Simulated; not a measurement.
**SiAsH+ (quartet): one geometry, many settings**

Aim: run SiAsH+ (quartet) at one geometry under a spread of methods and options, and see what each costs and gives.

Method: the settings change from run to run; program: unnamed code, Gaussian basis.

26 further runs of the same task are left out: 12 that didn't finish, 14 set aside as unsound or not needed. Runs told in other sessions of the task aren't counted.

**1. The system**

The geometry is a PBE0/def2-TZVP stationary point (not a proven minimum) of the parent state, kept for this charge and spin. No spin-orbit coupling is included. The filled d shell of As may be among the frozen orbitals whatever the setting's name suggests.

3 atoms, charge 1, spin multiplicity 4.

Atoms are counted from 1 here; the program's logs count them from 0.

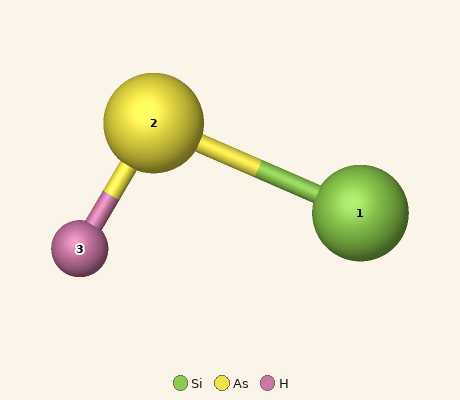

The structure; silicon green, arsenic yellow, hydrogen pink; atoms are numbered from 1 in the order of the file.

**2. NEVPT4(SD)(5,4)/6-31G**

Input file in.yaml:

```yaml
crystal:
  periodic: [false, false, false]
  atoms:
    - {symbol: Si, position_ang: [0.000000, 0.027963, 1.736186]}
    - {symbol: As, position_ang: [0.000000, -0.030497, -0.639258]}
    - {symbol: H, position_ang: [0.000000, 1.487685, -0.860592]}
basis:
  gaussian: {orbitals: 6-31G}
total_charge: 1
magnetization: {spin_polarized: false, initial_magnetization: 3}
correlation: {method: fic_nevpt4_sd, electrons: outside_noble_gas, active_space: {window: {electrons: 5, orbitals: 4}}}
accuracy: high
scf: {lower_state_search: light}
```

Command:

```console
$ dft run in.yaml --threads 1 --pin off --events-out ev --progress --plain --max-ram 2393MiB
```

What it wrote:

```text
Functional definition: HF
  name "HF"
  cite "Fock, Z. Phys. 61, 126 (1930) doi:10.1007/BF01340294"
  parent pbe
  exchange = exact_x
  correlation = 0
755 factors; integrals over basis functions are off by at most 4.8e-9 eV
mean field evaluation 1: about -68652.8387 eV, gradient 7.3e0 eV
mean field evaluation 2: about -68652.8464 eV, gradient 7.3e0 eV
mean field evaluation 4: about -68653.3347 eV, gradient 1.4e0 eV
mean field evaluation 8: about -68653.3531 eV, gradient 8.2e-3 eV
mean field evaluation 16: about -68653.0445 eV, gradient 2.3e-1 eV
mean field evaluation 32: about -68653.3531 eV, gradient 2.5e-8 eV
mean field evaluation 64: about -68653.0763 eV, gradient 3.7e0 eV
mean field -68653.35309399 eV, -2522.9641912899 hartree, gradient 1.3e-8 eV, S^2 3.750000; 9 other end points of the search recorded, 0 dependent functions left out
reference -68653.35309399 eV, -2522.9641912899 hartree; 25, 22 occupied and 19, 22 virtual orbitals, 755 factors
state -68653.35309399 eV, -2522.9641912899 hartree
state -68653.35309399 eV, -2522.9641912899 hartree; corrected -68655.79095354 eV, -2523.0537809762 hartree
WARN: 1 active orbitals are nearly empty or full. The corrections depend on them more than the energy does, and are more stable in an active space without them
Total energy: -68655.79095354 eV, -2523.0537809762 hartree
```

Wall time 7.5 s (1 thread of Intel Xeon Platinum 8259CL at 2.50GHz, shared host).

From the report: 3 determinants; active occupations 2.00, 1.00, 1.00, 1.00. The report marks this result as in doubt.

**3. CCSD(T)/cc-pVDZ**

Input file in.yaml:

```yaml
crystal:
  periodic: [false, false, false]
  atoms:
    - {symbol: Si, position_ang: [0.000000, 0.027963, 1.736186]}
    - {symbol: As, position_ang: [0.000000, -0.030497, -0.639258]}
    - {symbol: H, position_ang: [0.000000, 1.487685, -0.860592]}
basis:
  gaussian: {orbitals: cc-pVDZ}
total_charge: 1
magnetization: {spin_polarized: true, initial_magnetization: 3}
hamiltonian: {xc: {name: r2SCAN}}
correlation: {method: ccsd_t, electrons: outside_noble_gas}
```

Same command.

What it wrote:

```text
Functional definition: r2SCAN
  name "r2SCAN"
  cite "Furness, Kaplan, Ning, Perdew & Sun, J. Phys. Chem. Lett. 11, 8208 (2020) doi:10.1021/acs.jpclett.0c02405"
  cite "Furness, Kaplan, Ning, Perdew & Sun, J. Phys. Chem. Lett. 11, 9248 (2020) doi:10.1021/acs.jpclett.0c03077"
  parent r2scan
  parameter k0 = 0.174
  parameter k1 = 0.065
  parameter a1 = 4.9479
  exchange = r2scan_x(k0 = k0, k1 = k1, a1 = a1)
  correlation = r2scan_c
558 factors; integrals over basis functions are off by at most 1.2e-3 eV
mean field evaluation 1: about -68720.4913 eV, gradient 1.1e1 eV
mean field evaluation 2: about -68720.4885 eV, gradient 1.1e1 eV
mean field evaluation 4: about -68721.5170 eV, gradient 5.1e0 eV
mean field evaluation 8: about -68721.7811 eV, gradient 8.1e-2 eV
mean field evaluation 16: about -68721.7812 eV, gradient 4.9e-5 eV
mean field evaluation 32: about -68721.5514 eV, gradient 1.0e0 eV
mean field -68721.78118973 eV, -2525.4788774261 hartree, gradient 3.5e-6 eV, S^2 3.758282; 6 other end points of the search recorded, 0 dependent functions left out
19 core orbitals not correlated: weight in the atoms' cores, before any rotation towards them, 1.000 or more for the frozen orbitals, at most 0.000 for the correlated occupied ones
reference -68662.77098631 eV, -2523.3102924491 hartree; 6, 3 occupied and 25, 28 virtual orbitals, 558 factors
second order -3.78245887 eV of doubles, -0.20929972 eV of singles
cycle   1  -4.48060153 eV  change   -4.9e-1 eV  update   7.0e-2
cycle   2  -4.67966402 eV  change   -2.0e-1 eV  update   2.6e-2
cycle   3  -4.72470112 eV  change   -4.5e-2 eV  update   1.2e-2
cycle   4  -4.72849367 eV  change   -3.8e-3 eV  update   5.2e-3
cycle   5  -4.73013371 eV  change   -1.6e-3 eV  update   2.6e-3
cycle   6  -4.73001524 eV  change    1.2e-4 eV  update   1.3e-3
cycle   7  -4.73043137 eV  change   -4.2e-4 eV  update   7.0e-4
cycle   8  -4.73060553 eV  change   -1.7e-4 eV  update   2.9e-4
cycle   9  -4.73054103 eV  change    6.4e-5 eV  update   1.1e-4
cycle  10  -4.73055831 eV  change   -1.7e-5 eV  update   4.0e-5
cycle  11  -4.73055236 eV  change    6.0e-6 eV  update   1.6e-5
cycle  12  -4.73055157 eV  change    7.9e-7 eV  update   5.7e-6
perturbative correction -0.17426411 eV, -0.0064040878 hartree
Total energy: -68667.67580199 eV, -2523.4905411008 hartree
```

Wall time 11 s (1 thread of Intel Xeon Platinum 8259CL at 2.50GHz, shared host).

From the report: ⟨S²⟩ of the determinant 3.758 (pure quartet: 3.75); correlation -4.9048 eV; T1 0.021; largest double amplitude 0.07. The orbitals are Kohn-Sham ones, so correlation energy and T1 don't compare with those on Hartree-Fock orbitals.

**4. CISD/cc-pVDZ**

Input file in.yaml:

```yaml
crystal:
  periodic: [false, false, false]
  atoms:
    - {symbol: Si, position_ang: [0.000000, 0.027963, 1.736186]}
    - {symbol: As, position_ang: [0.000000, -0.030497, -0.639258]}
    - {symbol: H, position_ang: [0.000000, 1.487685, -0.860592]}
basis:
  gaussian: {orbitals: cc-pVDZ}
total_charge: 1
magnetization: {spin_polarized: false, initial_magnetization: 3}
correlation: {active_space: {ras: {orbitals: [3, 3, 25], electrons: 9, max_holes: 2, max_particles: 2}, fixed_orbitals: true}}
scf: {lower_state_search: full}
output: {forces: true}
```

Same command.

What it wrote:

```text
Functional definition: HF
  name "HF"
  cite "Fock, Z. Phys. 61, 126 (1930) doi:10.1007/BF01340294"
  parent pbe
  exchange = exact_x
  correlation = 0
558 factors; integrals over basis functions are off by at most 1.2e-3 eV
mean field evaluation 1: about -68662.4532 eV, gradient 7.5e0 eV
mean field evaluation 2: about -68662.4712 eV, gradient 7.5e0 eV
mean field evaluation 4: about -68663.0498 eV, gradient 1.5e0 eV
mean field evaluation 8: about -68663.0719 eV, gradient 7.8e-3 eV
mean field evaluation 16: about -68662.7009 eV, gradient 2.4e-1 eV
mean field evaluation 32: about -68663.0670 eV, gradient 1.5e-1 eV
mean field evaluation 64: about -68662.6996 eV, gradient 4.7e-1 eV
mean field evaluation 96: about -68659.7756 eV, gradient 1.9e1 eV
mean field evaluation 128: about -68639.2178 eV, gradient 5.7e1 eV
mean field evaluation 160: about -68663.0719 eV, gradient 2.2e-6 eV
mean field -68663.07188321 eV, -2523.3213502061 hartree, gradient 2.3e-6 eV, S^2 3.750000; 13 other end points of the search recorded, 0 dependent functions left out
reference -68663.07188321 eV, -2523.3213502061 hartree; 25, 22 occupied and 25, 28 virtual orbitals, 558 factors
state -68667.44925383 eV, -2523.4822156093 hartree
the calculation of the forces begins
Total energy: -68667.44925383 eV, -2523.4822156093 hartree
Atom 0 at     0.000000     0.027963     1.736186 Å, force     0.000000    -0.044330     1.029410 eV/Å
Atom 1 at     0.000000    -0.030497    -0.639258 Å, force    -0.000000     0.168376    -0.938495 eV/Å
Atom 2 at     0.000000     1.487685    -0.860592 Å, force     0.000000    -0.124046    -0.090916 eV/Å
Dipole moment:     0.000000     0.095036     0.511415 e Å
```

Wall time 9.5 s (1 thread of Intel Xeon Platinum 8259CL at 2.50GHz, shared host).

From the report: 39,191 determinants.

**5. CCSD(T)/cc-pVDZ**

Input file in.yaml:

```yaml
crystal:
  periodic: [false, false, false]
  atoms:
    - {symbol: Si, position_ang: [0.000000, 0.027963, 1.736186]}
    - {symbol: As, position_ang: [0.000000, -0.030497, -0.639258]}
    - {symbol: H, position_ang: [0.000000, 1.487685, -0.860592]}
basis:
  gaussian: {orbitals: cc-pVDZ, point_charges: [{charge: -1.00, position_ang: [4.032, 0.333, -0.152]}]}
total_charge: 1
magnetization: {spin_polarized: true, initial_magnetization: 3}
hamiltonian: {xc: {name: B3LYP}, pseudopotentials: {relativity: none}}
correlation: {method: ccsd_t, electrons: outside_noble_gas}
scf: {lower_state_search: full}
output: {forces: true}
```

Same command.

What it wrote:

```text
Functional definition: B3LYP
  name "B3LYP"
  cite "Stephens, Devlin, Chabalowski & Frisch, J. Phys. Chem. 98, 11623 (1994) doi:10.1021/j100096a001"
  cite "Becke, Phys. Rev. A 38, 3098 (1988) doi:10.1103/PhysRevA.38.3098"
  cite "Lee, Yang & Parr, Phys. Rev. B 37, 785 (1988) doi:10.1103/PhysRevB.37.785"
  cite "Vosko, Wilk & Nusair, Can. J. Phys. 58, 1200 (1980) doi:10.1139/p80-159"
  parameter a0 = 0.2
  parameter ax = 0.72
  parameter ac = 0.81
  exchange = (1 - a0 - ax)*slater_x + ax*b88_x + a0*exact_x
  correlation = (1 - ac)*vwn_rpa_c + ac*lyp_c
558 factors; integrals over basis functions are off by at most 1.2e-3 eV
mean field evaluation 1: about -68727.0472 eV, gradient 9.9e0 eV
mean field evaluation 2: about -68727.0676 eV, gradient 9.8e0 eV
mean field evaluation 4: about -68727.9170 eV, gradient 3.2e0 eV
mean field evaluation 8: about -68728.0129 eV, gradient 1.5e-1 eV
mean field evaluation 16: about -68728.0132 eV, gradient 1.6e-3 eV
mean field evaluation 32: about -68727.9589 eV, gradient 8.3e-1 eV
mean field evaluation 64: about -68728.0132 eV, gradient 3.8e-5 eV
mean field evaluation 96: about -68728.0132 eV, gradient 5.6e-6 eV
mean field evaluation 128: about -68632.2991 eV, gradient 9.1e1 eV
mean field evaluation 160: about -68727.1294 eV, gradient 9.4e0 eV
mean field evaluation 192: about -68728.0082 eV, gradient 6.0e-1 eV
mean field evaluation 224: about -68728.0130 eV, gradient 3.6e-2 eV
mean field -68728.01324918 eV, -2525.7079013870 hartree, gradient 6.5e-6 eV, S^2 3.754469; 9 other end points of the search recorded, 0 dependent functions left out
19 core orbitals not correlated: weight in the atoms' cores, before any rotation towards them, 1.000 or more for the frozen orbitals, at most 0.000 for the correlated occupied ones
reference -68666.26979171 eV, -2523.4388711761 hartree; 6, 3 occupied and 25, 28 virtual orbitals, 558 factors
second order -3.78188407 eV of doubles, -0.20284408 eV of singles
cycle   1  -4.49352158 eV  change   -5.1e-1 eV  update   7.0e-2
cycle   2  -4.69168394 eV  change   -2.0e-1 eV  update   2.5e-2
cycle   3  -4.73000717 eV  change   -3.8e-2 eV  update   1.0e-2
cycle   4  -4.73228389 eV  change   -2.3e-3 eV  update   3.7e-3
cycle   5  -4.73283676 eV  change   -5.5e-4 eV  update   1.5e-3
cycle   6  -4.73255631 eV  change    2.8e-4 eV  update   6.8e-4
cycle   7  -4.73262053 eV  change   -6.4e-5 eV  update   3.7e-4
cycle   8  -4.73268202 eV  change   -6.1e-5 eV  update   1.8e-4
cycle   9  -4.73264301 eV  change    3.9e-5 eV  update   8.4e-5
cycle  10  -4.73265863 eV  change   -1.6e-5 eV  update   4.8e-5
cycle  11  -4.73266041 eV  change   -1.8e-6 eV  update   3.5e-5
cycle  12  -4.73267012 eV  change   -9.7e-6 eV  update   2.7e-5
cycle  13  -4.73265979 eV  change    1.0e-5 eV  update   2.0e-5
cycle  14  -4.73266048 eV  change   -6.9e-7 eV  update   1.6e-5
cycle  15  -4.73266252 eV  change   -2.0e-6 eV  update   9.5e-6
cycle  16  -4.73266275 eV  change   -2.3e-7 eV  update   4.2e-6
cycle  17  -4.73266277 eV  change   -1.9e-8 eV  update   1.9e-6
cycle  18  -4.73266219 eV  change    5.8e-7 eV  update   8.1e-7
cycle  19  -4.73266227 eV  change   -8.0e-8 eV  update   3.3e-7
cycle  20  -4.73266226 eV  change    1.1e-8 eV  update   1.3e-7
perturbative correction -0.17295690 eV, -0.0063560490 hartree
the calculation of the forces begins
Total energy: -68671.17541088 eV, -2523.6191493553 hartree
Atom 0 at     0.000000     0.027963     1.736186 Å, force     0.362079    -0.028231     0.742633 eV/Å
Atom 1 at     0.000000    -0.030497    -0.639258 Å, force     0.437710     0.106393    -0.738788 eV/Å
Atom 2 at     0.000000     1.487685    -0.860592 Å, force     0.042224    -0.023400    -0.113089 eV/Å
Dipole moment:     0.203645     0.101677     0.404345 e Å
```

It took 16 s on 1 thread of Intel Xeon Platinum 8259CL at 2.50GHz, shared host.

From the report: ⟨S²⟩ of the determinant 3.754 (pure quartet: 3.75); correlation -4.9056 eV; T1 0.017; largest double amplitude 0.07. The orbitals are Kohn-Sham ones, so correlation energy and T1 don't compare with those on Hartree-Fock orbitals.

**6. HF (UHF)/6-31G**

Input file in.yaml:

```yaml
crystal:
  periodic: [false, false, false]
  atoms:
    - {symbol: Si, position_ang: [0.000000, 0.027963, 1.736186]}
    - {symbol: As, position_ang: [0.000000, -0.030497, -0.639258]}
    - {symbol: H, position_ang: [0.000000, 1.487685, -0.860592]}
basis:
  gaussian: {orbitals: 6-31G}
total_charge: 1
magnetization: {spin_polarized: true, initial_magnetization: 3}
hamiltonian: {xc: hf}
accuracy: high
output: {forces: true, orbitals: {seedname: orbitals}}
```

Launched as before.

What it wrote:

```text
Functional definition: HF
  name "HF"
  cite "Fock, Z. Phys. 61, 126 (1930) doi:10.1007/BF01340294"
  parent pbe
  exchange = exact_x
  correlation = 0
755 factors; integrals over basis functions are off by at most 4.8e-9 eV
mean field evaluation 1: about -68652.8524 eV, gradient 6.9e0 eV
mean field evaluation 2: about -68652.8621 eV, gradient 6.9e0 eV
mean field evaluation 4: about -68653.4756 eV, gradient 1.5e0 eV
mean field evaluation 8: about -68653.5273 eV, gradient 8.4e-3 eV
mean field evaluation 16: about -68653.3719 eV, gradient 1.1e0 eV
mean field evaluation 32: about -68653.2464 eV, gradient 4.0e-1 eV
mean field evaluation 64: about -68653.5273 eV, gradient 4.5e-3 eV
mean field -68653.52729984 eV, -2522.9705932370 hartree, gradient 2.5e-8 eV, S^2 3.782396; 7 other end points of the search recorded, 0 dependent functions left out
the calculation of the forces begins
reference -68653.52729984 eV, -2522.9705932370 hartree; 25, 22 occupied and 19, 22 virtual orbitals, 755 factors
Total energy: -68653.52729984 eV, -2522.9705932370 hartree
Atom 0 at     0.000000     0.027963     1.736186 Å, force     0.000000    -0.062351     2.128268 eV/Å
Atom 1 at     0.000000    -0.030497    -0.639258 Å, force     0.000000     0.428494    -2.002137 eV/Å
Atom 2 at     0.000000     1.487685    -0.860592 Å, force    -0.000000    -0.366143    -0.126131 eV/Å
Dipole moment:    -0.000000     0.109832     0.645576 e Å
```

Run time: 4 s. Hardware: 1 thread of Intel Xeon Platinum 8259CL at 2.50GHz, shared host.

From the report: ⟨S²⟩ of the determinant 3.782 (pure quartet: 3.75).

**7. CCSD(T) on ROHF/6-31G***

Input file in.yaml:

```yaml
crystal:
  periodic: [false, false, false]
  atoms:
    - {symbol: Si, position_ang: [0.000000, 0.027963, 1.736186]}
    - {symbol: As, position_ang: [0.000000, -0.030497, -0.639258]}
    - {symbol: H, position_ang: [0.000000, 1.487685, -0.860592]}
basis:
  gaussian: {orbitals: "6-31G*"}
total_charge: 1
magnetization: {spin_polarized: false, initial_magnetization: 3}
correlation: {method: ccsd_t, electrons: valence}
```

Launched as before.

What it wrote:

```text
Functional definition: HF
  name "HF"
  cite "Fock, Z. Phys. 61, 126 (1930) doi:10.1007/BF01340294"
  parent pbe
  exchange = exact_x
  correlation = 0
528 factors; integrals over basis functions are off by at most 1.1e-3 eV
mean field evaluation 1: about -68654.7696 eV, gradient 8.7e0 eV
mean field evaluation 2: about -68654.7883 eV, gradient 8.7e0 eV
mean field evaluation 4: about -68655.3785 eV, gradient 1.6e0 eV
mean field evaluation 8: about -68655.3993 eV, gradient 1.1e-1 eV
mean field evaluation 16: about -68655.3764 eV, gradient 3.1e-1 eV
mean field evaluation 32: about -68655.3238 eV, gradient 1.8e0 eV
mean field evaluation 64: about -68655.3374 eV, gradient 7.9e-1 eV
mean field evaluation 96: about -68655.4003 eV, gradient 1.0e-1 eV
mean field evaluation 128: about -68652.5307 eV, gradient 1.2e0 eV
mean field evaluation 160: about -68652.4200 eV, gradient 1.3e-3 eV
mean field evaluation 192: about -68652.0377 eV, gradient 7.4e-2 eV
mean field evaluation 224: about -68655.0566 eV, gradient 1.5e-3 eV
mean field evaluation 256: about -68652.4190 eV, gradient 1.8e-1 eV
mean field evaluation 288: about -68652.0377 eV, gradient 2.7e-4 eV
mean field evaluation 320: about -68646.2280 eV, gradient 1.8e1 eV
mean field evaluation 352: about -68652.5347 eV, gradient 6.8e-1 eV
mean field evaluation 384: about -68652.4200 eV, gradient 5.4e-3 eV
mean field evaluation 416: about -68652.0491 eV, gradient 1.2e-1 eV
mean field -68655.39985375 eV, -2523.0394083237 hartree, gradient 6.8e-6 eV, S^2 3.750000; 13 other end points of the search recorded, 0 dependent functions left out
mean field evaluation 448: about -68654.7657 eV, gradient 8.4e0 eV
mean field evaluation 480: about -68655.6291 eV, gradient 1.6e-1 eV
determinant -68655.39985375 eV, -2523.0394083237 hartree, with singles and doubles -68663.78468481 eV, -2523.3475451820 hartree
determinant -68655.05660303 eV, -2523.0267940925 hartree, with singles and doubles -68663.38803330 eV, -2523.3329685079 hartree
determinant -68652.54097108 eV, -2522.9343463235 hartree, with singles and doubles -68661.10374578 eV, -2523.2490224899 hartree
determinant -68652.42001838 eV, -2522.9299013938 hartree, with singles and doubles -68660.95616241 eV, -2523.2435989008 hartree
determinant -68652.04935780 eV, -2522.9162798687 hartree, with singles and doubles -68660.61745049 eV, -2523.2311514676 hartree
determinant -68652.03766188 eV, -2522.9158500517 hartree, with singles and doubles -68660.58719314 eV, -2523.2300395305 hartree
determinant -68655.39985375 eV, -2523.0394083237 hartree, with singles and doubles -68663.78204183 eV, -2523.3474480541 hartree
determinant -68655.05660303 eV, -2523.0267940925 hartree, with singles and doubles -68663.38672967 eV, -2523.3329206003 hartree
14 core orbitals not correlated: weight in the atoms' cores, before any rotation towards them, 1.000 or more for the frozen orbitals, at most 0.000 for the correlated occupied ones
reference -68655.39985375 eV, -2523.0394083237 hartree; 11, 8 occupied and 31, 34 virtual orbitals, 528 factors
second order -7.77612672 eV of doubles, -0.12810482 eV of singles
cycle   1  -8.38218560 eV  change    2.5e-6 eV  update   5.1e-6
perturbative correction -0.20294294 eV, -0.0074580156 hartree
Total energy: -68663.98498229 eV, -2523.3549059785 hartree
```

Run time: 18 s. Hardware: 1 thread of Intel Xeon Platinum 8259CL at 2.50GHz, shared host.

From the report: correlation -8.5851 eV; T1 0.020; largest double amplitude 0.07.

**8. The runs in one table**

Where basis and cores are those of an earlier UCCSDT(Q)/cc-pVDZ run (-68667.9300 eV), and the records show the same count of frozen orbitals and kind of state, the miss against it is given; a blank cell means that this couldn't be shown. † marks a result that the program doubts.

```
                                                     level         correlated  functions  energy (eV)  from UCCSDT(Q) (meV)   time
                                   NEVPT4(SD)(5,4)/6-31G †  outside noble gas         44  -68655.7910                        7.5 s
                      CCSD(T)/cc-pVDZ (on r2SCAN orbitals)  outside noble gas         50  -68667.6758                 254.2   11 s
                                              CISD/cc-pVDZ  outside noble gas         50  -68667.4493                 480.8  9.5 s
CCSD(T)/cc-pVDZ (beside a point charge, on B3LYP orbitals)  outside noble gas         50  -68671.1754                         16 s
                                            HF (UHF)/6-31G                            44  -68653.5273                          4 s
                                    CCSD(T) on ROHF/6-31G*            valence         56  -68663.9850                         18 s
```

**9. Summary of results**

| quantity | value |
| --- | --- |
| runs | 6 |
| quickest | HF (UHF)/6-31G, 4 s |
| slowest | CCSD(T) on ROHF/6-31G*, 18 s |

**Reading.** Total energies in different bases, with other cores or another treatment of relativity can't be set against each other. «valence» and «outside noble gas» are the program's key words; the logs give how many orbitals each freezes, and for Ga to Kr the 3d shell needn't follow the word's plain sense. CCSD(T) on ROHF/6-31G* took 4 times as long as HF (UHF)/6-31G; the jobs differ in more than the method. Among the correlated runs with a miss given, it spans +254 to +481 meV. Cores frozen from Kohn-Sham orbitals shift the total energy.
